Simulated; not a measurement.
# Os (P6_3/mmc, 2 atoms in the cell): cost and accuracy of phonon frequencies, part 3 of 3

Which level is worth its cost for the vibrations of Os (P6_3/mmc, 2 atoms in the cell)?

DFT PBEsol, scalar-relativistic, plane waves, PAW (the session's first sound run).

So far, highest optical mode at the zone centre (no LO-TO term) (cm⁻¹): step 4 (phonons at this level, cutoff 420 eV, spin none, PBEsol, PAW) 225; step 6 (LDA, PAW, cell volume -1.4 %) 229; step 8 (PBE, PAW, cell volume +2.8 %) 216.

## (10) Phonons at this level, cutoff 420 eV, spin none (run 4)

Level of this step: DFT PBE+D3(BJ), scalar-relativistic, plane waves, PAW.

Phonons at this level's own cell.

File input.yaml:

```yaml
crystal:
  lattice:
    - [2.7355544407, 0.0, 0.0]
    - [-1.3677772204, 2.3690596391, 0.0]
    - [0.0, 0.0, 4.3243862862]
  atoms:
    - { symbol: Os, position: [0.3333333333, 0.6666666667, 0.25] }
    - { symbol: Os, position: [0.6666666667, 0.3333333333, 0.75] }
kpoints:
  mp_grid: { grid: [18, 18, 12] }
hamiltonian:
  xc: pbe
  dispersion: d3bj
scf:
  occupations: { method: methfessel_paxton, width: 0.2 }
output:
  eigenvalues: true
phonons:
  method: dfpt
```

Command:

```sh
> dft run input.yaml --threads 4 --pin off --max-ram 16384MiB --backend cpu --events-out ev --progress --plain --runs-dir out
```

Numbers of over 12 decimals in the logs are rounded to 6 here.

The log of the run:

```text
[...]
Crystal: 2 atoms, lattice volume = 28.025 Å³
Basis set: ecut = 420 eV, 537 PW (Γ), exchange–correlation on 40×40×60 points (8 copies of the dense FFT grid, shifted against one another)
Bands: 20, of which v1, the nominal top of the filled ones, is band 16 counted from 1 (15 counted from 0)
Symmetry: 24 space group operations
k-points: 637 of 3888 (irreducible under 4 space group operations, time reversal used)
[...]
ASR residual: 1.527e-4 → 0.000e0 eV/Å²; symmetrization residual: 8.256e-10 eV/Å²
  pairwise dispersion correction: d3bj (s6 = 1.0, s8 = 0.7875, a1 = 0.4289, a2_bohr = 4.4407), with the weights of each atom's references fixed at the reference crystal's, and the forces and stress that the weights' published response gives there kept as a pressure on the atom's counted neighbours (hamiltonian.dispersion)
  ASR residual per site (eV/Å²): 1.53e-4 1.53e-4
  Γ frequencies (cm⁻¹): 0.00 0.00 0.00 165.08 165.08 226.32
[...]
[key lines of the parts left out:]
SCF converged after 7 iterations
Free energy (F): -22770.389233 eV
Fermi energy:    25.966421 eV
```

Wall time 44 s (4 threads of Arm Neoverse N1, shared host); peak memory 1.2 GiB.

The highest optical mode at the zone centre (no LO-TO term) is 226.3 cm⁻¹, +1.2 cm⁻¹ against the base run, at a volume +0.9 % from the base. Acoustic zeros apart, the lowest mode solved is real, 165 cm⁻¹.

## (11) Relaxation at the next level, cutoff 500 eV, spin none

The meta-GGA r2SCAN uses the kinetic energy density and often gives cells nearer experiment than a GGA. The cell is relaxed at this level first, starting from the base cell; the level goes from PBEsol, PAW to r2SCAN, PAW, with a cutoff of 500 eV.

This step: DFT r2SCAN, scalar-relativistic, plane waves, PAW.

File input.yaml:

```yaml
crystal:
  lattice:
    - [2.7278299292, 0.0, 0.0]
    - [-1.3639149646, 2.3623700159, 0.0]
    - [0.0, 0.0, 4.3109200506]
  atoms:
    - { symbol: Os, position: [0.3333333333, 0.6666666667, 0.25] }
    - { symbol: Os, position: [0.6666666667, 0.3333333333, 0.75] }
kpoints:
  mp_grid: { grid: [18, 18, 12] }
hamiltonian:
  xc: r2scan
scf:
  occupations: { method: methfessel_paxton, width: 0.2 }
output:
  forces: true
  stress: true
  eigenvalues: true
relax:
  adjacent_minimum: "off"
  f_tol: 0.001
  max_steps: 60
  cell: { stress_tol: 0.01 }
```

The log of the run:

```text
[...]
Crystal: 2 atoms, lattice volume = 27.780 Å³
Basis set: ecut = 500 eV, 687 PW (Γ), exchange–correlation on 80×80×128 points (64 copies of the dense FFT grid, shifted against one another)
Bands: 20, of which v1, the nominal top of the filled ones, is band 16 counted from 1 (15 counted from 0)
Symmetry: 24 space group operations
[...]
k-points: 259 of 3888
[...]
--- Relaxed structure (4 steps of the walk, 3 accepted, 1 SCFs on fresh bases) ---
[...]
cell:  # Å, volume = 28.0245 Å³
    - [2.736972, 0, -2.7351989213152063e-19]
    - [-1.368486, 2.370287, 1.3675994606575976e-19]
    - [-4.322565621131694e-19, 0, 4.319833]
  atoms:
    - { symbol: Os, position: [0.333333, 0.666667, 0.25] }
    - { symbol: Os, position: [0.666667, 0.333333, 0.75] }
[key lines of the parts left out:]
SCF converged after 6 iterations
Free energy (F): -22795.263423 eV
Fermi energy:    25.766343 eV
P = ⅓ Tr σ = 0.0023 GPa (0.023 kbar)
```

Wall time 36 s (4 threads); peak memory 0.5 GiB.

Step by step:

```
step  energy less that of the first step (eV)  largest force component (eV/Å)  pressure (GPa)  volume (Å³)
   1                                   0.0000                          0.0000            3.81        27.78
   2                                   0.0101                          0.0000           -7.48        28.54
   3                                  -0.0027                          0.0000           -0.13        28.03
   4                                  -0.0028                          0.0000            0.00        28.02
  5*                                  -0.0029                          0.0000            0.00        28.02
```

Relaxation steps marked * repeat the geometry before them on a plane-wave basis chosen anew for their cell, so energy and pressure can jump there. Relaxation step 2 was tried and not accepted.

Forces are held to the 24 operations that the run works with; a distortion that breaks them can't arise in this run.

```
conventional cell, symmetrised  before  after  change
                         a (Å)   2.728  2.737  +0.3 %
                         b (Å)   2.728  2.737  +0.3 %
                         c (Å)   4.311  4.320  +0.2 %
              volume (Å³/atom)   13.89  14.01  +0.9 %
```

Final coordinates:

```cif
data_structure
_symmetry_space_group_name_H-M 'P 1'
_symmetry_Int_Tables_number 1
_cell_length_a 2.7370
_cell_length_b 2.7370
_cell_length_c 4.3198
_cell_angle_alpha 90.000
_cell_angle_beta 90.000
_cell_angle_gamma 120.000
_cell_volume 28.02
loop_
_atom_site_label
_atom_site_type_symbol
_atom_site_fract_x
_atom_site_fract_y
_atom_site_fract_z
_atom_site_occupancy
Os1 Os 0.33333 0.66667 0.25000 1
Os2 Os 0.66667 0.33333 0.75000 1
```

The volume is 14.01 Å³/atom, +0.9 % against the base level.

## (12) Phonons at this level, cutoff 500 eV, spin none

Phonons at this level's own cell.

input.yaml, the sections that differ from step 11:

```yaml
crystal:
  lattice:
    - [2.736972017, 0.0, 0.0]
    - [-1.3684860085, 2.3702872962, 0.0]
    - [0.0, 0.0, 4.3198328981]
  atoms:
    - { symbol: Os, position: [0.3333333333, 0.6666666667, 0.25] }
    - { symbol: Os, position: [0.6666666667, 0.3333333333, 0.75] }
output:
  eigenvalues: true
phonons:
  method: dfpt
# kpoints, hamiltonian, scf: as in step 11
# relax: removed
```

The log of the run:

```text
[...]
Crystal: 2 atoms, lattice volume = 28.025 Å³
Basis set: ecut = 500 eV, 687 PW (Γ), exchange–correlation on 100×100×160 points (125 copies of the dense FFT grid, shifted against one another)
Bands: 20, of which v1, the nominal top of the filled ones, is band 16 counted from 1 (15 counted from 0)
Symmetry: 24 space group operations
k-points: 1037 of 3888 (irreducible under 2 space group operations, time reversal used)
[...]
k-point 2: bands = [... 12 lower, 22.6732, 23.2411, 23.2411, 24.6280, 24.6280, 24.6958, 27.5512, 27.5512, ... 4 higher]
  k-point 1036: bands = [... 12 lower, 21.9553, 22.8902, 23.5938, 26.1508, 27.8183, 27.9854, 29.9020, 33.7877, ... 4 higher]
[...]
ASR residual: 6.382e-5 → 0.000e0 eV/Å²; symmetrization residual: 3.940e-8 eV/Å²
  ASR residual per site (eV/Å²): 6.38e-5 6.38e-5
  Γ frequencies (cm⁻¹): 0.00 0.00 0.00 166.47 166.47 222.75
[...]
[key lines of the parts left out:]
SCF converged after 9 iterations
Free energy (F): -22795.263423 eV
Fermi energy:    25.766343 eV
```

Elapsed: 3.8 min, on 4 threads; peak memory 2.2 GiB; 15 min of CPU time.

The highest optical mode at the zone centre (no LO-TO term) is 222.8 cm⁻¹, -2.4 cm⁻¹ against the base run, at a volume +0.9 % from the base. Acoustic zeros apart, the lowest mode solved is real, 166 cm⁻¹.

## (13) Relaxation at the next level, cutoff 420 eV, spin spin-orbit

PBE is the common GGA; it tends to give cells a little large. Spin-orbit coupling is switched on, since it can soften modes where heavy elements set the states near the gap or the Fermi level. The cell is relaxed at this level first, starting from the base cell; the level goes from PBEsol, PAW to PBE+SOC, PAW. More than one thing changes, so a shift can't be laid on one alone.

This step: DFT PBE, spin-orbit coupling, plane waves, PAW.

File input.yaml:

```yaml
crystal:
  lattice:
    - [2.7278299292, 0.0, 0.0]
    - [-1.3639149646, 2.3623700159, 0.0]
    - [0.0, 0.0, 4.3109200506]
  atoms:
    - { symbol: Os, position: [0.3333333333, 0.6666666667, 0.25] }
    - { symbol: Os, position: [0.6666666667, 0.3333333333, 0.75] }
kpoints:
  mp_grid: { grid: [18, 18, 12] }
hamiltonian:
  xc: pbe
  pseudopotentials: { kind: paw_fr }
scf:
  occupations: { method: methfessel_paxton, width: 0.2 }
output:
  forces: true
  stress: true
  eigenvalues: true
magnetization:
  noncollinear: true
  spin_orbit: true
relax:
  adjacent_minimum: "off"
  f_tol: 0.001
  max_steps: 60
  cell: { stress_tol: 0.01 }
```

The log of the run:

```text
[...]
non-collinear run that drives no moment, with spin-orbit: no starting moment large enough to seed its density (crystal.atoms[].spin), no starting occupations that ask for one, no magnetisation constraint and no magnetic field, so the semilocal B_xc is pinned to zero
Crystal: 2 atoms, lattice volume = 27.780 Å³
[...]
--- Relaxed structure (6 steps of the walk, 5 accepted, 2 SCFs on fresh bases) ---
[...]
cell:  # Å, volume = 28.5736 Å³
    - [2.755212, 0, -9.21409302595044e-19]
    - [-1.377606, 2.386083, 4.607046512975203e-19]
    - [-1.4561471720942082e-18, 0, 4.346342]
  atoms:
    - { symbol: Os, position: [0.333333, 0.666667, 0.25] }
    - { symbol: Os, position: [0.666667, 0.333333, 0.750000] }
[key lines of the parts left out:]
SCF converged after 6 iterations
Magnetization: |M| = 0.0000 μB,  M = (+0.0000, +0.0000, +0.0000) μB
Free energy (F): -22827.674843 eV
Fermi energy:    25.475860 eV
P = ⅓ Tr σ = -0.0001 GPa (-0.001 kbar)
```

The job ended after 2.4 min (4 threads; peak memory 0.76 GiB).

The volume is 14.29 Å³/atom, +2.9 % against the base level.

## (14) Phonons at this level, cutoff 420 eV, spin spin-orbit

Phonons at this level's own cell.

input.yaml, the sections that differ from step 13:

```yaml
crystal:
  lattice:
    - [2.7552118003, 0.0, 0.0]
    - [-1.3776059001, 2.3860834118, 0.0]
    - [0.0, 0.0, 4.346342017]
  atoms:
    - { symbol: Os, position: [0.3333333333, 0.6666666667, 0.25] }
    - { symbol: Os, position: [0.6666666667, 0.3333333333, 0.75] }
output:
  eigenvalues: true
phonons:
  method: dfpt
# kpoints, hamiltonian, scf, magnetization: as in step 13
# relax: removed
```

The log of the run:

```text
[...]
Crystal: 2 atoms, lattice volume = 28.574 Å³
Basis set: ecut = 420 eV, 573 PW (Γ), exchange–correlation on 40×40×60 points (8 copies of the dense FFT grid, shifted against one another)
Bands: 40, of which v1, the nominal top of the filled ones, is band 32 counted from 1 (31 counted from 0)
Symmetry: 24 space group operations + 24 with time reversal
[...]
k-point 2: bands = [... 28 lower, 23.4006, 23.4006, 24.3083, 24.3083, 24.3595, 24.3595, 24.6305, 24.6305, ... 12 higher]
  k-point 636: bands = [... 28 lower, 23.6488, 23.6488, 24.0935, 24.0935, 27.6124, 27.6124, 27.6139, 27.6139, ... 12 higher]
[...]
ASR residual: 1.733e-4 → 0.000e0 eV/Å²; symmetrization residual: 8.251e-10 eV/Å²
  ASR residual per site (eV/Å²): 1.73e-4 1.73e-4
  Γ frequencies (cm⁻¹): 0.00 0.00 0.00 160.20 160.20 215.01
[...]
[key lines of the parts left out:]
SCF converged after 8 iterations
Magnetization: |M| = 0.0000 μB,  M = (+0.0000, +0.0000, +0.0000) μB
Free energy (F): -22827.674843 eV
Fermi energy:    25.475859 eV
```

Run time: 4.2 min. Hardware: 4 threads; peak memory 4 GiB; 16 min of CPU time.

Patterns of degenerate modes are one choice out of their space. Modes at Γ:

```
mode  frequency (cm⁻¹)  symmetry
   1               0.0  acoustic
   2               0.0  acoustic
   3               0.0  acoustic
   4             160.2       E2g
   5             160.2       E2g
   6             215.0       B1g
```

The highest optical mode at the zone centre (no LO-TO term) is 215.0 cm⁻¹, -10.1 cm⁻¹ against the base run, at a volume +2.9 % from the base. Acoustic zeros apart, the lowest mode solved is real, 160 cm⁻¹.

## (15) Comparing the runs

Times are for 4 threads of Arm Neoverse N1, shared host. The series side by side:

```
no.            level  highest optical mode at the zone centre (no LO-TO term) (cm⁻¹)  volume per atom (Å³)  lowest optical zone-centre mode (cm⁻¹)     time  memory (GiB)
  1      PBEsol, PAW                                                           225.1                 13.89                                   166.3     41 s           1.2
  2         LDA, PAW                                                           228.9                 13.70                                   168.5     39 s           1.2
  3         PBE, PAW                                                           215.6                 14.27                                   160.7     42 s           1.3
  4  PBE+D3(BJ), PAW                                                           226.3                 14.01                                   165.1     44 s           1.2
  5      r2SCAN, PAW                                                           222.8                 14.01                                   166.5  3.8 min           2.2
  6     PBE+SOC, PAW                                                           215.0                 14.29                                   160.2  4.2 min           4.0
```

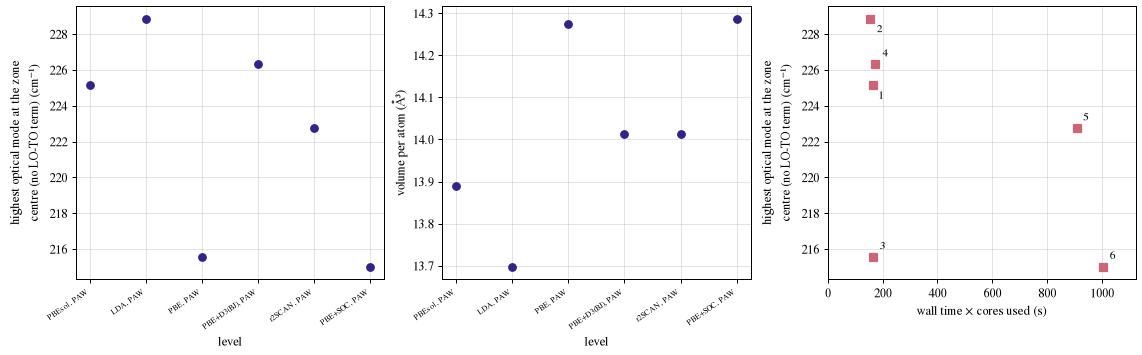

The series as plots; the last panel sets the first result against cost, with the runs numbered as in the table.

## (16) The ladder

All rungs together, with their cost.

Cost is the CPU time of the rung's last relaxation and its phonon run. Ladder, by row:

```
          level  volume (Å³/atom)  gap on mesh (eV)  highest optical mode at Γ (cm⁻¹)  lowest solved mode, acoustic zeros apart (cm⁻¹)  highest frequency (cm⁻¹)  zero-point energy (eV/cell)  mean ε∞  core-minutes
    PBEsol, PAW             13.89                 0                             225.1                                            166.3                         –                            –        –           3.2
       LDA, PAW              13.7                 0                             228.9                                            168.5                         –                            –        –           3.6
       PBE, PAW             14.28                 0                             215.6                                            160.7                         –                            –        –           3.9
PBE+D3(BJ), PAW             14.01                 0                             226.3                                            165.1                         –                            –        –           3.8
    r2SCAN, PAW             14.01                 0                             222.8                                            166.5                         –                            –        –            17
   PBE+SOC, PAW             14.29                 0                               215                                            160.2                         –                            –        –          24.8
```

## (17) Outcome

| Property | Result |
| --- | --- |
| highest optical mode at the zone centre (no LO-TO term), PBEsol, PAW | 225 cm⁻¹ |
| highest optical mode at the zone centre (no LO-TO term), LDA, PAW | 229 cm⁻¹ |
| highest optical mode at the zone centre (no LO-TO term), PBE, PAW | 216 cm⁻¹ |
| highest optical mode at the zone centre (no LO-TO term), PBE+D3(BJ), PAW | 226 cm⁻¹ |
| highest optical mode at the zone centre (no LO-TO term), r2SCAN, PAW | 223 cm⁻¹ |
| highest optical mode at the zone centre (no LO-TO term), PBE+SOC, PAW | 215 cm⁻¹ |

**Reading.** By the CPU time of the phonon run, the cheapest rung within 2 % of the dearest one (PBE+SOC, PAW, 215 cm⁻¹) in this frequency is PBE, PAW (216 cm⁻¹). Cost alone does not say which rung is right; that takes a measurement or a higher method. Across the rungs the highest optical mode at the zone centre (no LO-TO term) spans 215 cm⁻¹ (PBE+SOC, PAW) to 229 cm⁻¹ (LDA, PAW), a spread of 6.2 % of the base value, while the cell spans 13.70 (LDA, PAW) to 14.29 Å³/atom (PBE+SOC, PAW). The phonon runs cost from 2.4 min (LDA, PAW) to 16 min (PBE+SOC, PAW) of CPU time. The lowest optical mode at Γ spans 160 cm⁻¹ (PBE+SOC, PAW) to 169 cm⁻¹ (LDA, PAW). With no gap, or one that is small against the smearing, the frequencies hang on the k mesh and the smearing, most of all near Kohn anomalies. In the phonons the program treats the change of the C6 weights of the dispersion term with coordination only in part. These are harmonic frequencies at zero temperature: anharmonic shifts, linewidths and thermal expansion are left out.

[Logs are printed without paths, hosts, clocks, repeated set-up lines and the standing remarks that a program may print on its own settings, such as how far it seeks lower states.]

[Hosts, paths, dates, database ids (printed as entryN), source tags and the programs' standing remarks are cut or masked in the printed files.]
